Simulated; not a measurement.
# ε₂ of ZnS by LDA, r²SCAN and PBE

ZnS (space group F4̄3m, No. 216), a = 5.404 Å. The same cell was run with LDA, r²SCAN and PBE on 8 × 8 × 8 k-points, for independent particles. The plot shows ε₂.

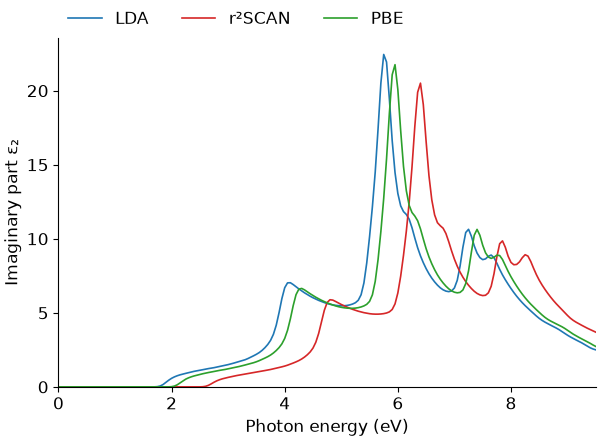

```
functional  smallest vertical gap (eV)    ε∞  one peak of ε₂ (eV)
       LDA                        1.86  6.70                  5.8
    r²SCAN                        2.66  5.63                  6.4
       PBE                        2.11  6.30                  5.9
```

r²SCAN opens the widest vertical gap, 2.66 eV, 0.80 eV more than LDA, and has the lowest ε∞. Moved up by 0.65 eV, the curve of LDA stays within 13 % of the tallest peak from that of r²SCAN. Small bumps can be left over from the k-mesh. The attraction between electron and hole is left out; it would move strength to lower energies. Local fields are left out. All of these functionals as a rule give too small a gap.

Values given without a source come from calculations.

Run times and hardware (SCF and optical response, ZnS, 2 atoms, k-mesh 7×7×7, dense mesh 8×8×8), all on 4 threads of Arm Neoverse V2, shared host:

| level | cutoff | wall time |
| --- | --- | --- |
| PBE | 420 eV | 4.1 s |
| LDA | 420 eV | 4.1 s |
| r2SCAN | 500 eV | 6.6 s |
